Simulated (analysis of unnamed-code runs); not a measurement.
# A hopping polaron: electron on Mn in NaMnF₄

In NaMnF₄ (P2₁/c) one electron was added, which traps itself on a Mn atom with the lattice distorted round it. The picture follows the energy (PBEsol+U, 48 atoms) while all atoms move in a straight line from the structure with the electron on one atom to that with it on another, 4.9 Å away, keeping the lowest state found at each point.

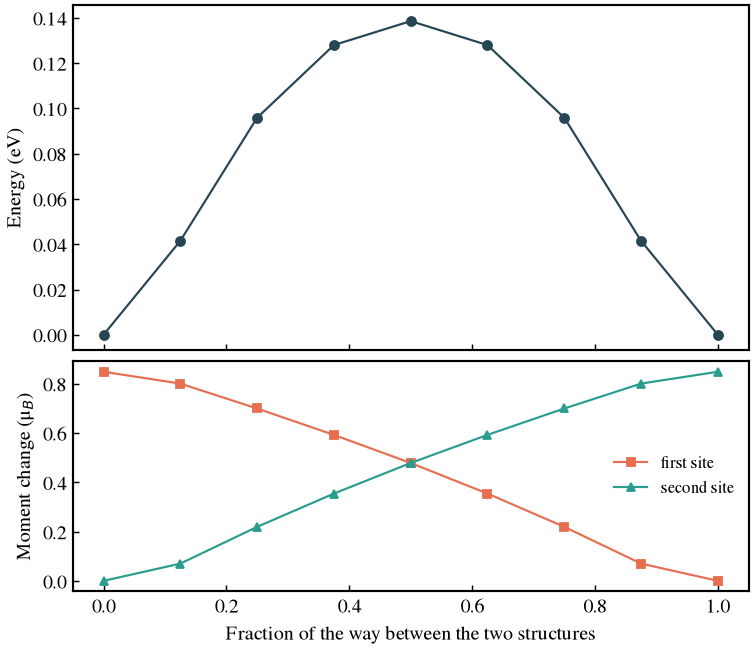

The energy rises to 0.14 eV halfway, and both ends are alike. At the start the electron sits on the first Mn atom, whose moment differs from that in the host by 0.85 μB; at the end it sits on the second. At the top both atoms share it (0.48 and 0.48 μB). The straight line between the structures isn't the lowest path, and only a few of its points were run, so this is a rough figure for the barrier. Both the trapping and the barrier depend on the U that was chosen. The host's structure is taken as given; whether NaMnF₄ has it at room conditions isn't tested.

Unless a measurement is named, the values are calculated.

Wall times in the study that this comes from, which may hold more runs than are used here (PBEsol+U, spin-polarised, NaMnF4, cutoff 420 eV), all on 4 threads of Arm Neoverse V1, shared host:

| run | atoms | charge | k-mesh | runs | wall time |
| --- | --- | --- | --- | --- | --- |
| cell relaxation | 12 | 0 | 5×6×5 | 1 | 4.5 min |
| relaxation of atoms | 48 | 0 | 1×1×1 | 1 | 46 s |
| relaxation of atoms | 48 | -1 | 1×1×1 | 2 | 62 s each |
| SCF, from a saved state | 48 | -1 | 1×1×1 | 10 | 17 to 23 s each |
| SCF | 48 | -1 | 1×1×1 | 1 | 29 s |

Each time is that of one step. Some steps read the files of earlier runs, which need not all be listed here.
